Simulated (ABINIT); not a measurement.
# A GW chain in ABINIT: SnS2 (Berndtite-2T), part 3 of 3

How does a plane-wave GW calculation on SnS2 (Berndtite-2T) run from the first input to the gap?

ABINIT 10.8.3; LDA and many-body steps on it, plane waves. Known limits of the many-body steps: not at the basis limit; no spin-orbit coupling; coarse k mesh.

So far. Step 4 (Empty states on the mesh, 3×3×2 mesh, 819 bands): On this mesh the gap is 1.718 eV. The earlier step found 1.276 eV, so this mesh misses an edge. Step 5 (Screening, 3×3×2 mesh, 811 bands, screening to 375.5 eV): Local fields lower ε∞ by 13 %. On a Γ-centred mesh this coarse the value itself is usually too large, while a short band sum pulls it down.

The database entry behind the starting cell differs from later determinations by our own check (c about 0.5 % short), so it need not match the best structure at ambient conditions.

## Step 6: Self-energy, 3×3×2 mesh, 811 bands, screening to 375.5 eV

The self-energy is evaluated for the states that the input lists, and the levels follow from it, in one-shot runs by the linearised quasiparticle equation.

This step: G0W0 on LDA, plane waves, norm-conserving pseudopotentials.

Contents of run.abi:

```
acell 3*1.0 Angstrom
rprim 
  3.639000000016 -0.000000000004 0.000000000000
  -1.819500000005 3.151466444388 0.000000000000
  0.000000000000 0.000000000000 5.868000000000
ntypat 2
znucl 50 16
natom 3
typat 1 2 2
xred 
  0.000000000000 0.000000000000 0.000000000000
  0.333333333333 0.666666666667 0.250000000000
  0.666666666667 0.333333333333 0.750000000000
pp_dirpath "pseudos"
pseudos "Sn.upf, S.upf"
ecut 38
ngkpt 3 3 2
nshiftk 1
shiftk 0 0 0
kptopt 1
chksymbreak 0
istwfk *1
occopt 1
irdwfk 1
optdriver 4
nband 811
gwcalctyp 0
ecutsigx 38
symsigma 1
nkptgw 2
kptgw 
  0.0000000000 0.0000000000 0.0000000000
  0.0000000000 0.0000000000 0.5000000000
bdgw 
  15 19
  16 19
ecuteps 13.8
irdscr 1
ppmodel 1
indata_prefix "in"
outdata_prefix "out"
tmpdata_prefix "tmp"
```

Run with:

```sh
OMP_NUM_THREADS=1 mpirun -n 8 abinit run.abi > log
```

Numbers of over 12 decimals in the logs are rounded to 6 here.

What it wrote:

```text
.Version 10.8.3 of ABINIT. v10.8.2 released Aug 2026.

 Symmetries : space group P-3 m 1 (#164); Bravais hP (primitive hexag.)
[... echo of the input left out ...]
== DATASET  1 ==================================================================
-   mpi_nproc: 8, omp_nthreads: 1 (-1 if OMP is not activated)

--- !DatasetInfo
iteration_state: {dtset: 1, }
dimensions: {natom: 3, nkpt: 6, mband: 811, nsppol: 1, nspinor: 1, nspden: 1, mpw: 5155, }
cutoff_energies: {ecut:  38.0, pawecutdg:  -1.0, }
electrons: {nelect:   3.40000000E+01, charge:   0.00000000E+00, occopt:   1.00000000E+00, tsmear:   1.00000000E-02, }

 SIGMA: Calculation of the GW corrections

 Based on a program developped by R.W. Godby, V. Olevano, G. Onida, and L. Reining.
 Incorporated in ABINIT by V. Olevano, G.-M. Rignanese, and M. Torrent.
.Using double precision arithmetic ; gwpc =  8

[... cell and pseudopotentials left out ...]
--------------------------------------------------------------------------------

 ==== K-mesh for the wavefunctions ====
 Number of points in the irreducible wedge :     6
[... list of points left out ...]
 Together with 12 symmetry operations and time-reversal symmetry
 yields    18 points in the full Brillouin Zone.

 ==== Q-mesh for screening function ====
 Number of points in the irreducible wedge :     6
[... list of points left out ...]
 Together with 12 symmetry operations and time-reversal symmetry
 yields    18 points in the full Brillouin Zone.

 vcoul_init : cutoff-mode = AUXILIARY_FUNCTION
 q-points for optical limit:   1
     1)      0.000010    0.000020    0.000030
 setmesh: FFT mesh size selected  =    36x   36x   64
          total number of points  =        82944

 Number of electrons calculated from density =   34.0000; Expected =   34.0000
 average of density, n =  0.074868
 r_s =    1.4719
 omega_plasma =   26.3939 [eV]

 === KS Band Gaps ===
  >>>> For spin  1
   Minimum direct gap =   1.7180 [eV], located at k-point      :   0.0000  0.0000  0.0000
   Fundamental gap    =   1.7180 [eV], Top of valence bands at :   0.0000  0.0000  0.0000
                                       Bottom of conduction at :   0.0000  0.0000  0.0000
 SIGMA fundamental parameters:
 PLASMON POLE MODEL  1
 number of plane-waves for SigmaX                 5155
 number of plane-waves for SigmaC and W           1099
 number of plane-waves for wavefunctions          5155
 number of bands                                   811
 number of independent spin polarizations            1
 number of spinorial components                      1
 number of k-points in IBZ                           6
 number of q-points in IBZ                           6
 number of symmetry operations                      12
 number of k-points in BZ                           18
 number of q-points in BZ                           18
 number of frequencies for dSigma/dE                 9
 frequency step for dSigma/dE [eV]                0.25
 number of omega for Sigma on real axis              0
 max omega for Sigma on real axis  [eV]           0.00
 zcut for avoiding poles [eV]                     0.10

 EPSILON^-1 parameters (SCR file):
 dimension of the eps^-1 matrix on file           1099
 dimension of the eps^-1 matrix used              1099
 number of plane-waves for wavefunctions          5155
 number of bands                                   811
 number of q-points in IBZ                           6
 number of frequencies                               2
 number of real frequencies                          1
 number of imag frequencies                          1

 matrix elements of self-energy operator (all in [eV])

 Perturbative Calculation

--- !SelfEnergy_ee
iteration_state: {dtset: 1, }
kpoint     : [   0.000,    0.000,    0.000, ]
spin       : 1
KS_gap     :    1.718
QP_gap     :    2.860
Delta_QP_KS:    1.142
data: !SigmaeeData |
     Band     E0 <VxcDFT>   SigX SigC(E0)      Z dSigC/dE  Sig(E)    E-E0       E
       15   4.298 -13.575 -16.272   1.646   0.767  -0.304 -14.381  -0.805   3.492
       16   4.298 -13.575 -16.272   1.646   0.767  -0.304 -14.381  -0.805   3.492
       17   4.679 -13.408 -16.030   1.513   0.768  -0.301 -14.261  -0.853   3.826
       18   6.397 -13.337  -8.914  -4.058   0.793  -0.261 -13.048   0.289   6.686
       19   8.122 -11.336  -6.319  -4.549   0.805  -0.243 -10.960   0.376   8.498

--- !SelfEnergy_ee
iteration_state: {dtset: 1, }
kpoint     : [   0.000,    0.000,    0.500, ]
spin       : 1
KS_gap     :    3.188
QP_gap     :    4.278
Delta_QP_KS:    1.091
data: !SigmaeeData |
     Band     E0 <VxcDFT>   SigX SigC(E0)      Z dSigC/dE  Sig(E)    E-E0       E
       16   4.442 -13.691 -16.347   1.602   0.767  -0.303 -14.500  -0.809   3.633
       17   4.442 -13.691 -16.347   1.602   0.767  -0.303 -14.500  -0.809   3.633
       18   7.629 -14.064  -9.461  -4.244   0.784  -0.275 -13.782   0.282   7.911
       19   8.197 -11.561  -6.500  -4.580   0.804  -0.244 -11.174   0.387   8.584

== END DATASET(S) ==============================================================
================================================================================

 -outvars: echo values of variables after computation  --------
           etotal      0.0000000000E+00
            nband         811
             nkpt           6
          spgroup         164
 [... the other variables as echoed above ...]

 Calculation completed.
```

Elapsed: 4.2 min, on 8 MPI ranks of Arm Neoverse V2, shared host; peak memory 7.5 GiB; 33 min of CPU time.

Numbers from this step:

| Property | Result |
| --- | --- |
| G0W0 gap on the points computed | 2.86 eV |
| starting gap on the mesh | 1.718 eV |
| k of the valence top | 0, 0, 0 |
| k of the conduction bottom | 0, 0, 0 |
| Z at the valence top | 0.768 |
| Z at the conduction bottom | 0.793 |
| least direct G0W0 gap on the computed points | 2.86 eV |

The gap on the mesh goes from 1.72 eV to 2.86 eV, a correction of +1.14 eV. The start differs from the 1.28 eV found before because the two sample other k points.

Limits: finite bands, cutoff and mesh; no spin-orbit coupling; coarse k mesh. v1 is the top filled band, c1 the lowest empty one. Levels before and after the correction, in eV, zero at the valence-band top of each column:

```tsv
	conduction bottom	valence top
Kohn-Sham	1.72	0.00
G0W0	2.86	0.00
```

```tsv
	level	energy (eV)
Kohn-Sham	Γ v3-v2	-0.381
Kohn-Sham	Γ v1	0.000
Kohn-Sham	Γ c1	1.718
Kohn-Sham	Γ c2	3.443
G0W0	Γ v3-v2	-0.334
G0W0	Γ v1	0.000
G0W0	Γ c1	2.860
G0W0	Γ c2	4.672
```

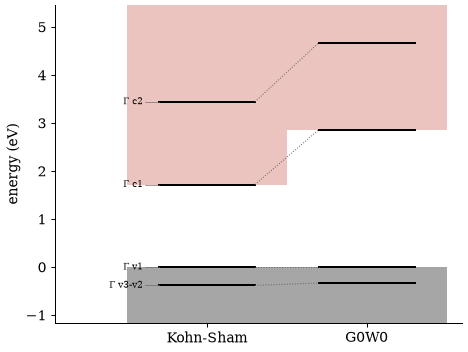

Levels before and after the correction. Shaded: valence and conduction bands.

## Step 7: Where the time went

Times are wall times on 8 MPI ranks of Arm Neoverse V2, shared host, good to a factor of about two.

```tsv
step	time	share	memory (GiB)
ground state	12 s	2 %	0.66
bands along the symmetry lines	18 s	3 %	0.67
empty states on the mesh	88 s	12 %	11
screening	5.8 min	48 %	4.8
self-energy	4.2 min	35 %	7.5
```

## Step 8: What came out

| Item | Value |
| --- | --- |
| LDA gap | 1.23 eV, indirect |
| G0W0 gap on the mesh | 2.86 eV |
| G0W0 gap over the zone (rigid shift) | 2.37 eV |
| GW settings | 3×3×2 mesh, 811 bands, screening to 375.5 eV, Godby-Needs plasmon pole |
| known limits | not at the basis limit; no spin-orbit coupling; coarse k mesh |

What this shows: G0W0 moves the gap on the mesh from 1.72 eV to 2.86 eV (+1.14 eV), with Z of 0.77 and 0.79 at the edges. The mesh misses the band edges by 0.49 eV in all; a rigid shift gives 2.37 eV for the zone. Local fields lower the RPA ε∞ on this mesh from 14.75 to 12.77; a Γ-centred mesh this coarse tends to raise both, most where the direct gap is narrow, while a short band sum lowers them. Only 2 of the mesh's irreducible points were corrected, so a valley elsewhere could overtake. Bands and cutoff are finite, so the gap is not at the basis limit. The miss can reach some tenths of an eV and take either sign; the mesh is an error of its own. In the G0W0 run levels were corrected at 2 k points alone, so a gap called «on the mesh» is the least over those, and an edge elsewhere would be missed. A denser mesh or path gives a starting gap of 1.23 eV: the GW mesh misses a band edge, so its gaps are not the fundamental one. The 3×3×2 mesh is coarse for this cell, which bears on the long-range parts of exchange and screening. The many-body steps are scalar-relativistic: spin-orbit coupling is not in them.

[Paths, hosts, dates, memory and timing lines, banners, echoed tables and standing remarks are left out of the program output.]

[Logs are printed without paths, hosts, clocks, repeated set-up lines and the standing remarks that a program may print on its own settings, such as how far it seeks lower states.]

[Runs of the session that timed out or met a known fault of the program may be left out.]

[Hosts, paths, dates, database ids (printed as entryN), source tags and the programs' standing remarks are cut or masked in the printed files.]

[G0W0 gaps are taken among the corrected bands and points alone; a level outside them can change the order at an edge.]

[Where the unnamed code stands beside ABINIT at settings called matched, ABINIT's density can come from a denser mesh and the files from another edition; pairs whose starting gaps differed by over 0.03 eV were left out, so agreement reads better than it is.]
